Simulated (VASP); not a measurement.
**CoO: charges calculation (part 1 of 2)**

The run: charges calculation of CoO (4 atoms in the cell). Method and program: Kohn-Sham DFT of a periodic cell, r2SCAN with rVV10, VASP PAW PBE potentials, recommended, spin-polarised (VASP 6.6.1).

The structure derives from a Materials Project entry. The geometry was changed: volume scaled by 1.15.

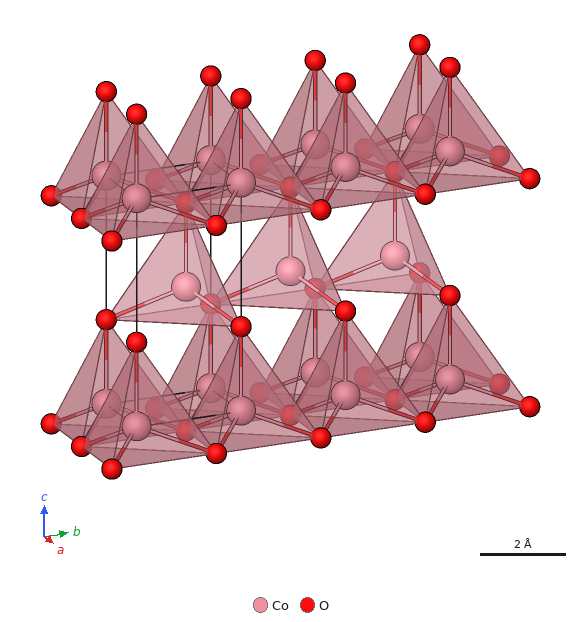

Figure 1. The input geometry (polyhedral view of the cell of the calculation, repeated 1 × 3 × 1, seen slightly off an axis; polyhedra are completed across the faces of the cell).

INCAR:
```
SYSTEM = CoO
PREC = Accurate
ENCUT = 520
EDIFF = 1E-6
ISMEAR = -5
SIGMA = 0.05
LREAL = .FALSE.
LASPH = .TRUE.
NELM = 100
ALGO = Normal
ISIF = 2
LWAVE = .FALSE.
LCHARG = .FALSE.
ISPIN = 2
MAGMOM = 2 -2 0 0
LORBIT = 11
LMAXMIX = 4
METAGGA = R2SCAN
LMIXTAU = .TRUE.
LUSE_VDW = .TRUE.
IVDW_NL = 2
BPARAM = 11.95
CPARAM = 0.0093
NELECT = 30.1
```

KPOINTS:
```
regular mesh
0
G
  10 10 5
  0 0 0
```

POSCAR:
```
CoO
3.3501
    1.000011951942      0.000000000000      0.000000000000
   -0.500005976001      0.866035754485      0.000000000000
    0.000000000000      0.000000000000      1.635194334408
Co O
2 2
Direct
    0.3333333333      0.6666666667      0.5033624100
    0.0000000000      0.0000000000      0.0034741400
    0.3333333333      0.6666666667      0.8715556000
    0.0000000000      0.0000000000      0.3716088500
```

Launch command:
```bash
cat potpaw_PBE.64/Co/POTCAR potpaw_PBE.64/O/POTCAR > POTCAR
mpirun -np 1 vasp_std > vasp.out
```

OSZICAR:
```
N       E                     dE             d eps       ncg     rms          rms(c)
DAV:   1     0.244650634356E+03    0.24465E+03   -0.14619E+04  4408   0.182E+03
DAV:   2    -0.993974863833E+01   -0.25459E+03   -0.24208E+03  4507   0.389E+02
DAV:   3    -0.519415266166E+02   -0.42002E+02   -0.40168E+02  5734   0.170E+02
DAV:   4    -0.538689930152E+02   -0.19275E+01   -0.18679E+01  5672   0.359E+01
DAV:   5    -0.539284171394E+02   -0.59424E-01   -0.59033E-01  5631   0.603E+00    0.249E+01
DAV:   6    -0.485010988737E+02    0.54273E+01   -0.13666E+02  5887   0.170E+02    0.423E+01
DAV:   7    -0.401953740948E+02    0.83057E+01   -0.43434E+01  6408   0.123E+02    0.112E+01
DAV:   8    -0.409261465017E+02   -0.73077E+00   -0.63453E+00  6330   0.306E+01    0.688E+00
DAV:   9    -0.410590950045E+02   -0.13295E+00   -0.24463E+00  6677   0.186E+01    0.315E+00
DAV:  10    -0.410907103346E+02   -0.31615E-01   -0.33097E-01  6438   0.148E+01    0.187E+00
DAV:  11    -0.410825271354E+02    0.81832E-02   -0.88786E-02  6615   0.632E+00    0.121E+00
DAV:  12    -0.410806385444E+02    0.18886E-02   -0.50990E-02  6809   0.552E+00    0.627E-01
DAV:  13    -0.410838737475E+02   -0.32352E-02   -0.12412E-02  6412   0.255E+00    0.186E-01
DAV:  14    -0.410839177319E+02   -0.43984E-04   -0.11530E-03  6533   0.541E-01    0.893E-02
DAV:  15    -0.410838944252E+02    0.23307E-04   -0.36975E-04  5809   0.411E-01    0.524E-02
DAV:  16    -0.410840461403E+02   -0.15172E-03   -0.79472E-05  6558   0.166E-01    0.301E-02
DAV:  17    -0.410840477019E+02   -0.15616E-05   -0.21386E-05  6902   0.119E-01    0.160E-02
DAV:  18    -0.410840558358E+02   -0.81339E-05   -0.70370E-06  4860   0.576E-02    0.570E-03
DAV:  19    -0.410840585790E+02   -0.27432E-05   -0.31103E-06  3252   0.261E-02    0.276E-03
DAV:  20    -0.410840616278E+02   -0.30488E-05   -0.11360E-06  2318   0.142E-02    0.202E-03
DAV:  21    -0.410840613458E+02    0.28196E-06   -0.35655E-07  2276   0.877E-03
   1 F= -.41084061E+02 E0= -.41084061E+02  d E =0.000000E+00  mag=    -0.0003
```

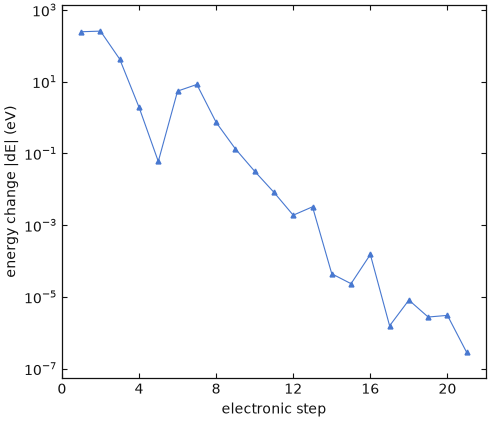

Figure 2. Convergence of the self-consistent field: energy change |dE| against the electronic step. It takes 21 electronic steps. The density is held fixed in the first few steps, and dE rises again when its update begins.

Parts of OUTCAR:
```
SYSTEM = CoO
   PREC = Accurate
   ENCUT = 520
   EDIFF = 1E-6
   ISMEAR = -5
   LREAL = .FALSE.
   LASPH = .TRUE.
   NELM = 100
   ISIF = 2
   ISPIN = 2
   LORBIT = 11
   METAGGA = R2SCAN
   IVDW_NL = 2
   BPARAM = 11.95
   NELECT = 30.1

 ion  position               nearest neighbor table
   1  0.333  0.667  0.503-   3 2.02   4 2.06   4 2.06   4 2.06
   2  0.000  0.000  0.003-   4 2.02   3 2.06   3 2.06   3 2.06
   3  0.333  0.667  0.872-   1 2.02   2 2.06   2 2.06   2 2.06
   4  0.000  0.000  0.372-   2 2.02   1 2.06   1 2.06   1 2.06

  LATTYP: Found a hexagonal cell.
 ALAT       =     3.3501400402
 C/A-ratio  =     1.6351747909

  Lattice vectors:

 A1 = (   3.3501400402,   0.0000000000,   0.0000000000)
 A2 = (  -1.6750700202,   2.9013063811,   0.0000000000)
 A3 = (   0.0000000000,   0.0000000000,   5.4780645397)

Analysis of symmetry for initial positions (statically):
=====================================================================
 Subroutine PRICEL returns:
 Original cell was already a primitive cell.

 Routine SETGRP: Setting up the symmetry group for a
 hexagonal supercell.

 Subroutine GETGRP returns: Found  6 space group operations
 (whereof  6 operations were pure point group operations)
 out of a pool of 24 trial point group operations.

The static configuration has the point symmetry C_3v.

Analysis of symmetry for dynamics (positions and initial velocities):
=====================================================================
 Subroutine PRICEL returns:
 Original cell was already a primitive cell.

 Routine SETGRP: Setting up the symmetry group for a
 hexagonal supercell.

 Subroutine GETGRP returns: Found  6 space group operations
 (whereof  6 operations were pure point group operations)
 out of a pool of 24 trial point group operations.

The dynamic configuration has the point symmetry C_3v.

Analysis of structural, dynamic, and magnetic symmetry:
=====================================================================
 Subroutine PRICEL returns:
 Original cell was already a primitive cell.

 Routine SETGRP: Setting up the symmetry group for a
 hexagonal supercell.

 Subroutine GETGRP returns: Found  6 space group operations
 (whereof  6 operations were pure point group operations)
 out of a pool of 24 trial point group operations.

The overall configuration has the point symmetry C_3v.

 Subroutine INISYM returns: Found  6 space group operations
 (whereof  6 operations are pure point group operations),
 and found     1 'primitive' translations

----------------------------------------------------------------------------------------

                                     Primitive cell

  volume of cell :      53.2456

  direct lattice vectors                    reciprocal lattice vectors
     3.350140040  0.000000000  0.000000000     0.298494985  0.172336160  0.000000000
    -1.675070020  2.901306381  0.000000000     0.000000000  0.344672320  0.000000000
     0.000000000  0.000000000  5.478064540     0.000000000  0.000000000  0.182546225

  length of vectors
     3.350140040  3.350140040  5.478064540     0.344672320  0.344672320  0.182546225

  position of ions in fractional coordinates (direct lattice)
     0.333333333  0.666666667  0.503362410
     0.000000000  0.000000000  0.003474140
     0.333333333  0.666666667  0.871555600
     0.000000000  0.000000000  0.371608850

  ion indices of the primitive-cell ions
   primitive index   ion index
                 1           1
                 2           2
                 3           3
                 4           4

----------------------------------------------------------------------------------------

 KPOINTS: regular mesh

Automatic generation of k-mesh.
 Grid dimensions read from file:
 generate k-points for:   10   10    5

 Generating k-lattice:

  Cartesian coordinates                     Fractional coordinates (reciprocal lattice)
     0.029849498  0.017233616  0.000000000     0.100000000  0.000000000  0.000000000
     0.000000000  0.034467232  0.000000000     0.000000000  0.100000000  0.000000000
     0.000000000  0.000000000  0.036509245     0.000000000  0.000000000  0.200000000

  Length of vectors
     0.034467232  0.034467232  0.036509245

  Shift w.r.t. Gamma in fractional coordinates (k-lattice)
     0.000000000  0.000000000  0.000000000

 TETIRR: Found    707 inequivalent tetrahedra from     3000

 Subroutine IBZKPT returns following result:
 ===========================================

 Found     58 irreducible k-points:

 Following reciprocal coordinates:
            Coordinates               Weight
  0.000000  0.000000  0.000000      1.000000
  0.100000  0.000000  0.000000      6.000000
  0.200000  0.000000  0.000000      6.000000
  0.300000  0.000000  0.000000      6.000000
  0.400000  0.000000  0.000000      6.000000
  0.500000 -0.000000  0.000000      3.000000
  0.100000  0.100000  0.000000      6.000000
  0.200000  0.100000  0.000000     12.000000
  0.300000  0.100000  0.000000     12.000000
  0.400000  0.100000  0.000000     12.000000
  0.200000  0.200000  0.000000      6.000000
  0.300000  0.200000  0.000000     12.000000
  0.400000  0.200000  0.000000      6.000000
  0.300000  0.300000  0.000000      6.000000
  0.000000  0.000000  0.200000      2.000000
  0.100000  0.000000  0.200000      6.000000
  0.000000  0.100000  0.200000      6.000000
  0.200000  0.000000  0.200000      6.000000
  0.000000  0.200000  0.200000      6.000000
  0.300000  0.000000  0.200000      6.000000
  0.000000  0.300000  0.200000      6.000000
  0.400000  0.000000  0.200000      6.000000
  0.000000  0.400000  0.200000      6.000000
  0.500000 -0.000000  0.200000      6.000000
 [... further k-points ...]
   k-points           NKPTS =     58   k-points in BZ     NKDIM =     58   number of bands    NBANDS=     19
   number of dos      NEDOS =    301   number of ions     NIONS =      4
   total plane-waves  NPLWV =  32928
   dimension x,y,z NGX =    28 NGY =   28 NGZ =   42
   dimension x,y,z NGXF=    56 NGYF=   56 NGZF=   84
   ions per type =               2   2
   NGX,Y,Z   is equivalent  to a cutoff of  13.89, 13.89, 12.75 a.u.
   NGXF,Y,Z  is equivalent  to a cutoff of  27.79, 27.79, 25.49 a.u.
 SYSTEM =  CoO
   PREC   = accura    normal or accurate (medium, high low for compatibility)
   ISTART =      0    job   : 0-new  1-cont  2-samecut
   ICHARG =      2    charge: 1-file 2-atom 10-const
   ISPIN  =      2    spin polarized calculation?
   LNONCOLLINEAR =      F non collinear calculations
   LSORBIT =      F    spin-orbit coupling
   LASPH  =      T    aspherical Exc in radial PAW
   ENCUT  =  520.0 eV  38.22 Ry    6.18 a.u.   6.23  6.23 10.19*2*pi/ulx,y,z
   NELM   =    100;   NELMIN=  2; NELMDL= -5     # of ELM steps
   EDIFF  = 0.1E-05   stopping-criterion for ELM
   LREAL  =      F    real-space projection
   EDIFFG = 0.1E-04   stopping-criterion for IOM
   NSW    =      0    number of steps for IOM
   IBRION =     -1    ionic relax: 0-MD 1-quasi-New 2-CG
   NFREE  =      0    steps in history (QN), initial steepest desc. (CG)
   ISIF   =      2    stress and relaxation
   ISYM   =      2    0-nonsym 1-usesym 2-fastsym
   POTIM  = 0.5000    time-step for ionic-motion
   TEBEG  =    0.0;   TEEND  =   0.0 temperature during run
   PSTRESS=    0.0 pullay stress
   NELECT =      30.1000    total number of electrons
   NUPDOWN=      -1.0000    fix difference up-down
   EMIN   =  10.00;   EMAX   =-10.00  energy-range for DOS
   EFERMI =   0.00;   METHOD = LEGACY
   ISMEAR =    -5;   SIGMA  =   0.05  broadening in eV -4-tet -1-fermi 0-gaus
   EFERMI_NEDOS =   21; number of points for ismear=-14 and -15
   IALGO  =     38    algorithm
   IMIX   =      4    mixing-type and parameters
     AMIX     =   0.40;   BMIX     =  1.00
     AMIX_MAG =   1.60;   BMIX_MAG =  1.00
  volume/ion in A,a.u.               =      13.31        89.83
  Fermi-wavevector in a.u.,A,eV,Ry     =   1.353638  2.558004 24.930430  1.832335
  Thomas-Fermi vector in A             =   2.480876
   LORBIT       =     11    0 simple, 1 ext, 2 COOP (PROOUT), +10 PAW based schemes
   METAGGA = R2SCAN    functional components
   LHFCALC =     F    Hartree Fock is set to
   AEXX    =    0.0000 exact exchange contribution
   IVDW_NL    =     2    kernel type
   BPARAM     =11.9500
   IVDW    =     0    specifies the selected vdW correction
   LEPSILON=     F    determine dielectric tensor
   LRPA    =     F    only Hartree local field effects (RPA)
 spin polarized calculation
 Fermi weights with tetrahedron method with Bloechl corrections
  energy-cutoff  :      520.00
  volume of cell :       53.25
 maximum number of plane-waves:      1448
 NGX is ok and might be reduce to    28
   NGX = 13   NGY = 13   NGZ = 21

 number of electron      30.1000001 magnetization       0.0008964

 number of electron      30.1000001 magnetization      -0.0002835

 Free energy of the ion-electron system (eV)
  ---------------------------------------------------
  ext. energy  EPLUGINS =         0.00000000
  ---------------------------------------------------
  free energy    TOTEN  =       -41.08406135 eV

  energy without entropy =      -41.08406135  energy(sigma->0) =      -41.08406135

 E-fermi :   5.4156     XC(G=0): -11.0618     alpha+bet :-10.0463

 val. band max:        5.3660800295   @ k =   0.3000   0.3000   0.4000
 cond. band min:       5.4026504290   @ k =   0.3000   0.3000   0.2000
 fundamental gap:      0.0365703995
 Fermi energy:         5.4155959520

 spin component 1
```
